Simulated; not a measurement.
# Light absorbed by a sheet of MoSO

A sheet of MoSO, a = 3.000 Å in the plane. Its cell was built from a single layer of MoS₂, with the S of the upper face replaced by O. The program computed the response with LDA, for independent particles, on a mesh of 18 × 18 × 1 k-points, with Gaussian lines of 0.08 eV full width, widened afterwards by a Gaussian of 0.20 eV. The curve is for a free sheet in a vacuum, with light falling on it at a right angle.

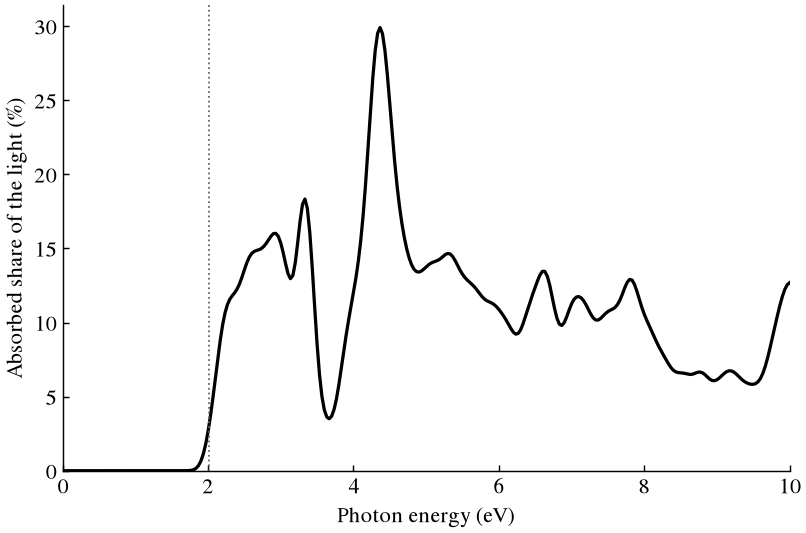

The dotted line marks the smallest vertical gap on the mesh, 2.01 eV. In the range drawn absorption is strongest at 4.4 eV, where the sheet takes up 29.9 % of the light. The first maximum lies at 2.9 eV with 16.0 %.

The attraction between electron and hole, which binds excitons especially strongly in sheets, is left out. Local fields are left out too. The smallest gap of all, 1.19 eV on the mesh, is indirect; the weak absorption that sets in there needs phonons and is missing here. LDA as a rule gives too small a gap, which the missing attraction, strong in sheets, offsets in part. Whether the sheet is stable in this form isn't tested.

Measured cost: 31 s on 4 threads of Arm Neoverse V2, shared host (SCF and optical response, LDA, MoSO, 3 atoms, k-mesh 10×10×1, cutoff 420 eV, dense mesh 18×18×1).
